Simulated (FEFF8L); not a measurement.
# EXAFS of EuCd₂As₂ at the As K edge at several temperatures

EuCd₂As₂ in the trigonal space group P3̄m1, with a = 4.470 Å and c = 7.278 Å. The EXAFS of the As atoms was computed with FEFF from the structure: scattering paths within 5.6 Å, amplitude factor 0.9. Left: the oscillations, weighted by k². Right: the size of their Fourier transform over k from 3 to 14.5 1/Å. The nearest neighbours are three Cd at 2.73 Å, one Cd at 2.84 Å, three Eu at 3.13 Å, 12 As at 4.39 to 4.53 Å and one Cd at 4.44 Å.

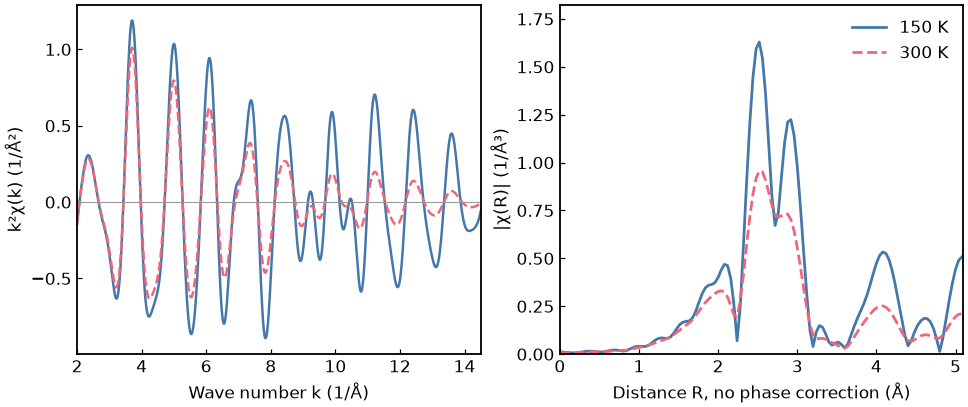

From 150 to 300 K the oscillations between 8 and 12 1/Å shrink to 36 % of their size, and the transform's peak at 2.51 Å, the highest at 150 K, to 59 %. The thermal motion of the atoms smears the distances, which damps the signal more the larger k is. Its size comes from a correlated Debye model with an assumed Debye temperature of 230 K, not from measured or computed vibrations. One Debye temperature serves for all pairs, so stiff bonds are damped too much and soft ones too little. One structure serves for all temperatures, so expansion and phase changes aren't included. The cell comes from a calculation, not from diffraction.

Wall times of the underlying runs (FEFF8L, EuCd2As2, core hole full), all on 1 thread of Arm Neoverse V2, shared host:

| run | wall time |
| --- | --- |
| EXAFS paths | 0.68 s |
| EXAFS from stored paths | 0.06 s |

Each time is that of one step. Some steps read the files of earlier runs, which need not all be listed here.
